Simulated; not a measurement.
# Relaxation around Li on the B site in BP

Li on the B site in BP, a crystal with space group F4̄3m: charge state −1, in a supercell of 54 atoms whose total spin moment was set to 1 μB. The atoms were relaxed with r²SCAN.

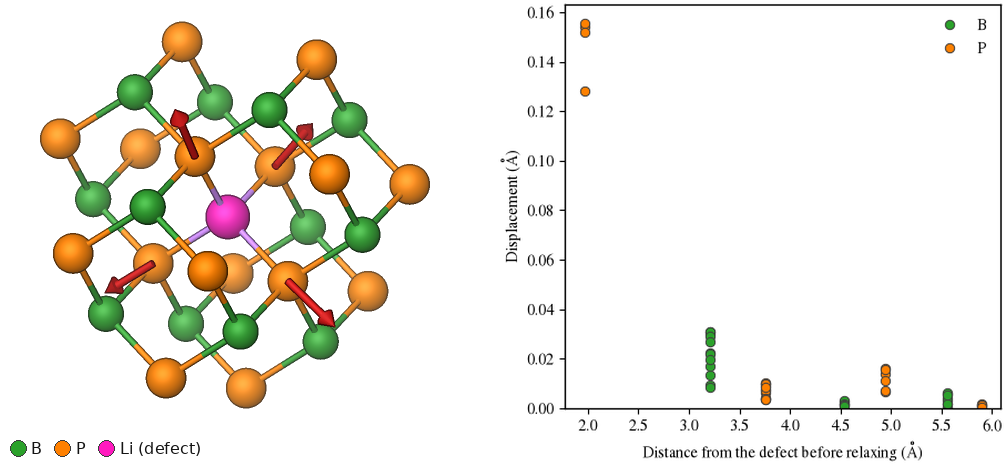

Left: the surroundings of the defect before relaxing, with arrows 10 times as long as the displacements. Right: how far each other atom moves.

The nearest neighbours of the Li atom are four P. Their distance from it grows from 1.96 to 2.11 Å on average. They don't all do so alike: afterwards they lie between 2.08 and 2.14 Å away. The largest displacement of another atom is 0.16 Å; beyond 4.8 Å, half the shortest distance between a defect and its periodic image, no atom moves by more than 0.02 Å.

Measured cost: 10 min on 4 threads of Arm Neoverse V1, shared host (relaxation of atoms, r2SCAN, spin-polarised, LiB26P27, 54 atoms, charge -1, k-mesh 2×2×2, cutoff 500 eV).
